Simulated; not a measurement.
# ZnSe: how the gap follows the volume

Stilleite (ZnSe) in the cubic space group F4̄3m, a = 5.629 Å. The volume was set and the cell shape and atoms relaxed; bands by Quantum ESPRESSO with PBEsol. The gap is that between the band edges, searched over the whole zone.

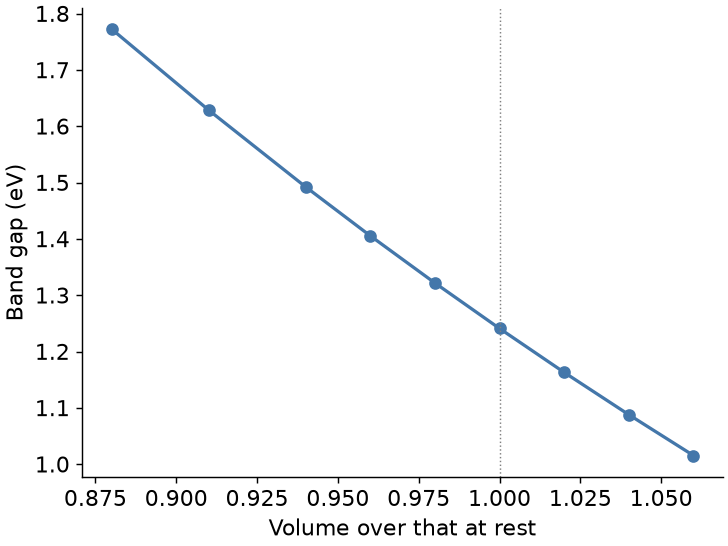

Around the cell at rest the gap narrows as the crystal expands: dE_g/d(ln V) is −4.0 eV, or 60 meV/GPa. The gap is direct, at Γ, at every volume shown. Gaps from PBEsol tend to fall short of measured ones. Spin–orbit coupling is left out.

Unless a measurement is named, the values are calculated.

Measured cost of this study's runs, whether or not they are used above (Quantum ESPRESSO's pw.x, PBEsol, ZnSe, 2 atoms, cutoff 45 Ry), all on 3 MPI ranks of Intel Xeon at 2.80GHz (Skylake/Cascade Lake), shared host:

| run | k-mesh | dense mesh | runs | wall time |
| --- | --- | --- | --- | --- |
| SCF | 6×6×6 | – | 11 | 6.2 to 13 s each |
| cell relaxation | 6×6×6 | – | 1 | 48 s |
| states at fixed density | 14×14×14 | 14×14×14 | 6 | 15 to 31 s each |
| bands at fixed density | – | – | 18 | 7.7 to 25 s each |
| states at fixed density | 16×16×16 | 16×16×16 | 3 | 20 to 21 s each |

Each time is that of one step. Some steps read the files of earlier runs, which need not all be listed here.

[This study's Quantum ESPRESSO runs used version 7.5.]
